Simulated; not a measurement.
# The substitutional impurity Ca_Zn in ZnS (F-43m) at charge +1, part 2 of 2

Aim: the structure, spin and electronic states of Ca_Zn in ZnS (F-43m) with charge +1. The model is a cell of 54 host atoms with 1 Zn taken out and 1 Ca put in.

Plane-wave PAW DFT, r2SCAN; relaxation and single points of a defect supercell at fixed charge in a uniform background.

So far: Set-up; Relaxing the atoms, r2SCAN.

## 2. Relaxing the atoms, r2SCAN (continued)

Level of this step: plane-wave PAW DFT, r2SCAN; relaxation of all atoms of a defect supercell at fixed charge in a uniform background; PAW set soft_1.

Relaxation path:

| step | energy less that of the first step (eV) | largest force component (eV/Å) |
| --- | --- | --- |
| 1 | 0.0000 | 2.9065 |
| 2 | -1.9133 | 0.9035 |
| 3 | -2.3174 | 0.1193 |
| 4 | -2.3187 | 0.0667 |
| 5 | -2.3236 | 0.0093 |
| 6 | -2.3237 | 0.0045 |
| 7 | -2.3237 | 0.0021 |
| 8 | -2.3237 | 0.0023 |
| 9 | -2.3237 | 0.0018 |

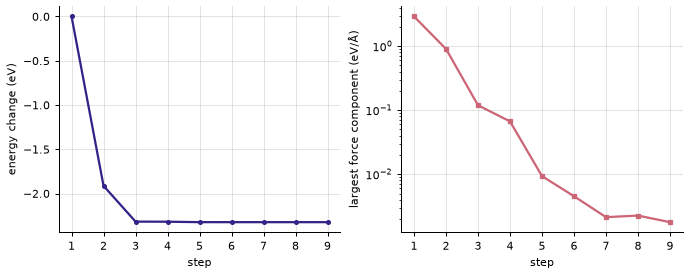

Energy and largest force along the relaxation.

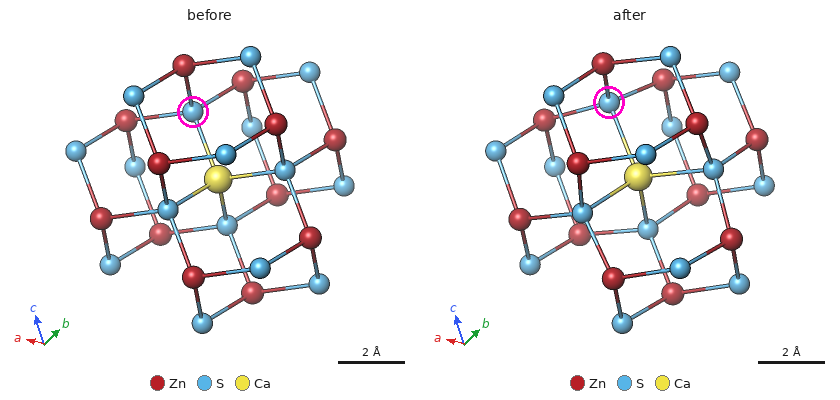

Before and after: the atoms that start within 5 Å of the centre. S24, which moves most, is ringed if it is among them.

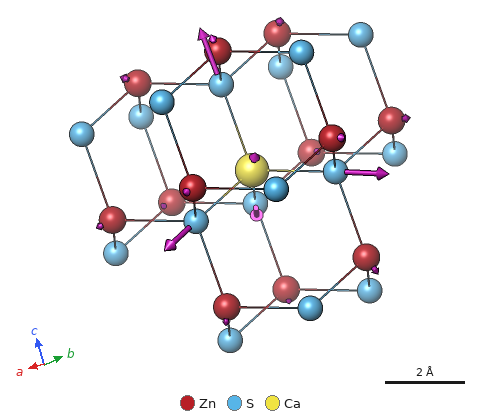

Displacements in the relaxation from the typed sites near the centre, exaggerated, the mean shift taken out; the longest in the cell stands for 0.31 Å.

The atoms that moved most (Å, from the sites as typed, ahead of the random displacement, the mean shift of all atoms taken out):

| atom | dx | dy | dz | length |
| --- | --- | --- | --- | --- |
| S24 | 0.174 | 0.180 | -0.186 | 0.312 |
| S28 | 0.165 | -0.177 | 0.173 | 0.298 |
| S40 | -0.153 | 0.148 | 0.150 | 0.260 |
| S22 | -0.117 | -0.119 | -0.120 | 0.206 |
| Ca47 | 0.068 | 0.038 | 0.027 | 0.082 |
| Zn37 | -0.020 | 0.037 | -0.047 | 0.063 |
| Zn51 | -0.022 | -0.044 | 0.036 | 0.061 |
| Zn25 | 0.031 | -0.009 | -0.051 | 0.060 |

The largest force component ends at 0.0018 eV/Å, within the tolerance of 0.02 eV/Å. The energy fell by 2.32 eV, counted from the randomly displaced start.

Neighbours of Ca47 at the end:

| atom | distance (Å) |
| --- | --- |
| S40 | 2.597 |
| S28 | 2.600 |
| S24 | 2.602 |
| S22 | 2.617 |
| Zn43 | 3.794 |
| Zn53 | 3.800 |
| Zn11 | 3.815 |
| Zn25 | 3.842 |
| Zn35 | 3.846 |
| Zn37 | 3.865 |
| Zn51 | 3.877 |
| Zn5 | 3.880 |
| Zn9 | 3.888 |
| Zn29 | 3.892 |

## 3. Single point

The relaxed structure is kept and the sampling changed to a 2×2×2 shifted mesh. This run also reports how far each state near the gap is spread, and the spin density at the nuclei.

The sampling is now a 2×2×2 shifted mesh.

qp1_M1.point/input.yaml reads:

```yaml
crystal:
  checkpoint: "../qp1_M1.relax.run"
  host: checkpoint
total_charge: 1
basis:
  ecutwfc: 500
  xc_grid: 2
hamiltonian:
  xc: r2scan
  pseudopotentials: { kind: paw, paw: { folder: soft_1 } }
kpoints:
  mp_grid: { grid: [2, 2, 2], shift: [0.5, 0.5, 0.5] }
magnetization:
  spin_polarized: true
  initial_magnetization: 1
  spin_locking: { lock_magnetization: hard }
scf:
  occupations: { method: fermi_dirac, width: 0.01 }
  max_iter: 80
output:
  forces: true
  eigenvalues: true
  charged_corrections:
    epsilon: 6.09
    static_epsilon: 9.21
    defect_position: [0.666667, 0.333333, 0.666667]
  eigenstates: { localisation: true }
  populations: true
  efg: {}
checkpoint:
  read: "../qp1_M1.relax.run"
  write: "../qp1_M1.point.run"
  compress: false
  write_wavefunctions: false
  write_every: 100000
```

Launch:

```bash
$ dft run input.yaml --threads 4 --pin off --max-ram 15073MiB --backend cpu --events-out ev --progress --plain --runs-dir out
```

Numbers of over 12 decimals in the logs are rounded to 6 here.

What it wrote:

```text
[...]
crystal.checkpoint: the structure is that of <dir>, a `relax` run, at its step 9: its result, under r2scan at a charge of 1 e; 54 atoms read, 0 with a starting moment; crystal.structure_sha256 for this input is
[...]
Crystal: 54 atoms, lattice volume = 1057.178 Å³
Basis set: ecut = 500 eV, 26813 PW (Γ), exchange–correlation on 180×180×180 points (8 copies of the dense FFT grid, shifted against one another)
Bands: 296, of which v1, the nominal top of the filled ones, is band 242 counted from 1 (241 counted from 0)
Symmetry: 1 space group operations
[...]
k-points: 4 of 8 (time reversal used)
[...]
Stability of the state it starts from, as read at its close in the collinear treatment: not read, because the mixer in use, unlike msr1, does not test its closes by its own steps (another_mixer); its run was given moments
Starting moments: Σ|m| = 1 μB on 54 of 54 sites; this step starts from the density that it was given
[...]
SCF iter   1: F=—  HF=-112806.210279 eV  |F-HF|=—  |Δ(HF+E_count)|=         —  Δρ=1.51e-3 (↑9.88e-4 ↓1.51e-3)  dr2=6.43e-2  dr2_τ=6.38e-4  dr2_m=3.33e-3  M=1.000 μB ∫|m|=1.144 μB  β_m=1.20  ethr=1.30e-5  ⟨swp⟩=13.2  Hψ=21101  notcnv=0  defer=33
[...]
spin=Collinear: Kerker preconditioning applied to the charge; magnetization (m = ρ↑ − ρ↓) channel mixes plain (no charge-response kernel on spin).
SCF iter   2: F=—  HF=-112806.211151 eV  |F-HF|=—  |Δ(HF+E_count)|=   8.73e-4  Δρ=9.42e-4 (↑8.35e-4 ↓9.42e-4)  dr2=3.97e-2  dr2_τ=4.98e-5  dr2_m=1.24e-4  M=1.000 μB ∫|m|=1.140 μB  β_m=1.20  ethr=1.30e-5  ⟨swp⟩=2.2  Hψ=3497  notcnv=0  defer=378  κ⁻¹=1.0e0(r=1)
[...]
SCF iter  12: F=-112806.204799 eV  HF=-112806.204799 eV  |F-HF|=2.92e-9  |Δ(HF+E_count)|=   5.95e-9  Δρ=7.68e-7 (↑6.95e-7 ↓7.68e-7)  dr2=1.82e-8  dr2_τ=2.33e-10  dr2_m=3.05e-10  M=1.000 μB ∫|m|=1.138 μB  ethr=9.24e-12  ⟨swp⟩=3.0  Hψ=6046  notcnv=0
SCF 1 converged in 12 iterations: F = -112806.204799 eV  dr2 = 1.82e-8
[...]
this state was not tested for a lower state beside it, because the mixer in use, unlike msr1, does not test its closes by its own steps (another_mixer; see scf.mixing.algorithm and scf.lower_state_search)
SCF converged after 12 iterations
Magnetization: 1.0000 μB (242.0000 up, 241.0000 down)
Absolute magnetization: 1.1441 μB (∫|ρ↑−ρ↓|, with the PAW one-centre terms)
[...]
Per-site moments (μB) at R_I (Å): [(0.00396343, 0.959205), (0.032639, 0.949211), (0.00400833, 0.959219), [... 51 left out ...]
Free energy (F): -112806.204799 eV
[...]
Internal energy: -112806.200116 eV  (E = F + TS)
E sigma→0 (E₀):  -112806.202458 eV
Entropy (-TS):   -0.004682 eV (-0.087 meV/atom)
Fermi energy:    5.512039 (↑ 7.207618, ↓ 5.458363) eV
[...]
--- Forces (eV/Å), atoms counted from 1 ---
  atom   1  Zn     0.04878845     0.01468778     0.01610862
  atom   2  S     -0.04875573     0.03417762    -0.00746674
  [... 2 atoms left out ...]
  atom   5  Zn     0.04315792     0.01287260    -0.03629160
  [... 3 atoms left out ...]
  atom   9  Zn     0.03625900    -0.02043500     0.00033842
  [... 12 atoms left out ...]
  atom  22  S      0.02051961     0.03885317     0.04938058
  [... 1 atom left out ...]
  atom  24  S     -0.01404057    -0.01603299     0.02298414
  [... 3 atoms left out ...]
  atom  28  S     -0.00350294     0.00347754    -0.00227474
  atom  29  Zn     0.05181370     0.02168913     0.00897442
  [... 10 atoms left out ...]
  atom  40  S     -0.03966338     0.02081626     0.02371955
  atom  41  Zn     0.04030552     0.02538324     0.00513760
  [... 3 atoms left out ...]
  atom  45  Zn     0.03873521     0.01609116     0.01048597
  [... 1 atom left out ...]
  atom  47  Ca    -0.03921469    -0.06142291    -0.07426356
  [... 7 atoms left out ...]
  max |Σ_I F_I| component: 2.46e-3 eV/Å
--- PAW observables at the nuclei: V_zz in 10²¹ V/m², potentials from the cell's mean, atoms counted from 1 ---
  [... 8 lines on atoms farther from the defect left out ...]
  atom   5  Zn V_zz =    -1.164781   η = 0.2344   by run symmetry: allowed
            electrostatic potential = -3942.431322 V   contact ρ = 169878.832743 e/Å³   contact ρ_s (e/Å³): all electrons -0.146108, valence -0.142308
  [... 6 lines on atoms farther from the defect left out ...]
  atom   9  Zn V_zz =    -1.145040   η = 0.0489   by run symmetry: allowed
[...]
atom  22  S  V_zz =    -8.800890   η = 0.0051   by run symmetry: allowed
[...]
atom  24  S  V_zz =    -8.080347   η = 0.0533   by run symmetry: allowed
[...]
atom  28  S  V_zz =    -8.092783   η = 0.0539   by run symmetry: allowed
[...]
atom  29  Zn V_zz =    +1.186793   η = 0.5838   by run symmetry: allowed
[...]
atom  40  S  V_zz =    -8.044203   η = 0.0505   by run symmetry: allowed
[...]
atom  41  Zn V_zz =    +1.072833   η = 0.8550   by run symmetry: allowed
[...]
atom  45  Zn V_zz =    -1.015267   η = 0.9612   by run symmetry: allowed
[...]
atom  47  Ca V_zz =    +0.541362   η = 0.5106   by run symmetry: allowed
[...]
--- Charged-cell corrections in eV (Makov–Payne, q = +1.000 e, ε = 6.090 of the electrons, 9.210 with the ions) ---
[...]
E_corr1          = +0.335193  (monopole, q²α_M/2εL)
  F Makov-Payne    = n/a  (the rows are of the electrons' constant alone; dft place-levels tells what screens the charge)
[...]
--- Band table (eV; the first three rows and the last of 8) ---
[...]
[... further k-points left out ...]
--- Löwdin populations: 54 sites ---
  site symbol       q [e]    m [muB]
     0     Zn     10.6704     0.0007
     1      S      7.0962     0.0514
  [... 2 atoms left out ...]
     4     Zn     10.6645     0.0011
  [... 3 atoms left out ...]
     8     Zn     10.6643     0.0011
  [... 12 atoms left out ...]
    21      S      7.1731     0.0278
  [... 1 atom left out ...]
    23      S      7.1685     0.0448
  [... 3 atoms left out ...]
    27      S      7.1690     0.0431
    28     Zn     10.6654     0.0009
  [... 10 atoms left out ...]
    39      S      7.1697     0.0391
    40     Zn     10.6651     0.0009
  [... 3 atoms left out ...]
    44     Zn     10.6650     0.0009
  [... 1 atom left out ...]
    46     Ca      8.4191    -0.0005
  [... 7 atoms left out ...]
  spilling = 0.010659 (of n_electrons = 483.000000)
```

Elapsed: 7.6 min, on 4 threads of Arm Neoverse V1, shared host; peak memory 8.1 GiB; 29 min of CPU time.

Under r2SCAN at a 2×2×2 shifted mesh the largest force component on this structure is 0.07 eV/Å.

States next to the filling edge at the first k-point, on the run's own zero (eigenstates.tsv). The participation number counts the atoms that a state is spread over, of 54; bands count from 0.

| spin | band | energy (eV) | occupation | participation | largest share on | share |
| --- | --- | --- | --- | --- | --- | --- |
| down | 234 | 5.031 | 1.00 | 32.5 | S16 | 0.06 |
| down | 235 | 5.035 | 1.00 | 28.4 | S40 | 0.10 |
| down | 236 | 5.051 | 1.00 | 27.3 | S24 | 0.09 |
| down | 237 | 5.168 | 1.00 | 25.5 | S22 | 0.13 |
| down | 238 | 5.234 | 1.00 | 33.9 | S40 | 0.08 |
| down | 239 | 5.253 | 1.00 | 32.1 | S24 | 0.08 |
| down | 240 | 5.606 | 0.00 | 41.6 | S4 | 0.04 |
| down | 241 | 5.617 | 0.00 | 41.1 | S32 | 0.04 |
| down | 242 | 8.859 | 0.00 | 51.7 | Zn31 | 0.03 |
| down | 243 | 9.561 | 0.00 | 44.8 | Zn29 | 0.03 |
| down | 244 | 9.718 | 0.00 | 39.1 | Zn21 | 0.07 |
| up | 236 | 5.003 | 1.00 | 27.5 | S24 | 0.09 |
| up | 237 | 5.151 | 1.00 | 26.1 | S22 | 0.12 |
| up | 238 | 5.184 | 1.00 | 34.9 | S40 | 0.07 |
| up | 239 | 5.199 | 1.00 | 33.3 | S24 | 0.07 |
| up | 240 | 5.555 | 1.00 | 41.8 | S4 | 0.04 |
| up | 241 | 5.562 | 1.00 | 41.5 | S20 | 0.04 |
| up | 242 | 8.849 | 0.00 | 51.8 | Zn31 | 0.03 |
| up | 243 | 9.561 | 0.00 | 44.8 | Zn29 | 0.03 |
| up | 244 | 9.714 | 0.00 | 39.1 | Zn21 | 0.07 |
| up | 245 | 9.832 | 0.00 | 44.8 | Ca47 | 0.05 |
| up | 246 | 9.834 | 0.00 | 45.5 | Ca47 | 0.05 |

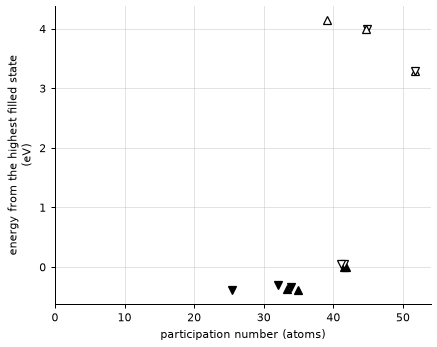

States next to the filling edge at the first k-point: energy against spread. Filled marks are occupied, open marks empty; triangles up and down are the spins.

Löwdin populations of the atoms near the centre, and their excess over far atoms of the same element, which can also hold differences between inequivalent host sites (the log counts sites from 0):

| atom | distance from the centre (Å) | electrons | excess |
| --- | --- | --- | --- |
| Ca47 | 0.09 | 8.419 | - |
| S22 | 2.53 | 7.173 | 0.070 |
| S40 | 2.60 | 7.170 | 0.067 |
| S28 | 2.63 | 7.169 | 0.066 |
| S24 | 2.65 | 7.169 | 0.065 |
| Zn29 | 3.84 | 10.665 | -0.004 |
| Zn45 | 3.84 | 10.665 | -0.005 |
| Zn41 | 3.84 | 10.665 | -0.005 |

The atoms' spheres hold 0.76 of the 1 μB, none over 0.04 μB.

Isotropic hyperfine couplings from the contact spin densities (Fermi contact term with core polarisation, no dipolar part), the largest:

| atom | isotope | distance from the centre (Å) | contact spin density (e/Å³) | A (MHz) |
| --- | --- | --- | --- | --- |
| Zn21 | 67Zn | 6.60 | -0.181 | -7.5 |
| Zn39 | 67Zn | 6.60 | -0.172 | -7.1 |
| Zn27 | 67Zn | 6.60 | -0.170 | -7.0 |
| Zn23 | 67Zn | 6.60 | -0.169 | -7.0 |
| Zn37 | 67Zn | 3.87 | -0.154 | -6.4 |
| Zn25 | 67Zn | 3.87 | -0.153 | -6.4 |
| Zn51 | 67Zn | 3.87 | -0.152 | -6.3 |
| Zn35 | 67Zn | 3.86 | -0.151 | -6.3 |
| Zn43 | 67Zn | 3.87 | -0.150 | -6.2 |
| Zn53 | 67Zn | 3.87 | -0.148 | -6.1 |

From the caveats of place-levels on the r2SCAN run of this state at a 2×2×2 shifted mesh, each cut to its opening words:

- charge +1 (1 μB): it parts from the run at its places by a charge that spreads by about 3.5 Å along one vector (1.6 Å or more is wide), by its potential at epsilon 6.09, taken [...]
- charge +1 (1 μB): a band-filling correction moves a carrier to the host's band edge, which changes its energy by -0.248 eV
- charge +1 (1 μB): its alignment with the host at atomic sites is doubtful: the mean over the far sites moves by +0.0794 eV from their farther parts to their nearer, more than [...]
- charge +1 (1 μB): its moments are held at its close (magnetization.spin_locking), by a field of 0.052 eV a Bohr magneton, and its energy and levels are of the state that this [...]
- charge +1 (1 μB): flagged: stability check not made

## 4. Summary of results

- charge: +1
- total moment: 1.00 μB, locked in the input
- energy gained in the first finished relaxation of this state as set up: 2.32 eV, from the randomly displaced start
- largest displacement from the ideal sites: 0.31 Å
- neighbours of Ca47: S 2.60, S 2.60, S 2.60, S 2.62, Zn 3.79, Zn 3.80, Zn 3.82, Zn 3.84, Zn 3.85 Å
- move of Ca47 off its site: 0.08 Å
- states at the filling edge: filled in part

**Reading.** At charge +1 the cell relaxes by 2.32 eV from its start (a figure that depends in part on that start) in its first finished relaxation; after the last one (r2SCAN) atoms stand up to 0.31 Å from the ideal sites. place-levels (r2SCAN) holds charge +1 at 1 μB, and puts (+1/0) at 0.00 eV (with band filling) above the valence top, with a gap of 2.70 eV. The energy fell by 2.324 eV from the randomly displaced start; against the sites as typed, S24 ends farthest off, by 0.31 Å, once the mean shift is taken out. Against a neutral run at the same places, place-levels reads the difference in charge as wide (3.54 Å where it is widest against the cell, wide from 1.62 Å); the carrier so read can be that of either run. Under r2SCAN at a 2×2×2 shifted mesh, some levels at the filling edge are filled in part, under a smearing of 0.01 eV. Under r2SCAN at a 2×2×2 shifted mesh, the place-levels run that reads this state adds a band-filling term of -0.25 eV, which it does where it finds carriers beyond a band edge of the host. Under r2SCAN the spin or a carrier reads as spread out; as far as it is, those hyperfine couplings shrink as the cell grows and aren't those of a centre alone. Keep in mind: r2SCAN makes the gap too small and tends to spread out bound carriers.

[Logs are printed without paths, hosts, clocks, repeated set-up lines and the standing remarks that a program may print on its own settings, such as how far it seeks lower states.]

[Hosts, paths, dates, database ids (printed as entryN), source tags and the programs' standing remarks are cut or masked in the printed files.]

[A defect's name tells the site on which it was built; relaxed atoms can leave that site.]

[For some hosts the program warned that the k-mesh of the response run may be too coarse for force constants and the static dielectric constant; such warnings are not shown here.]
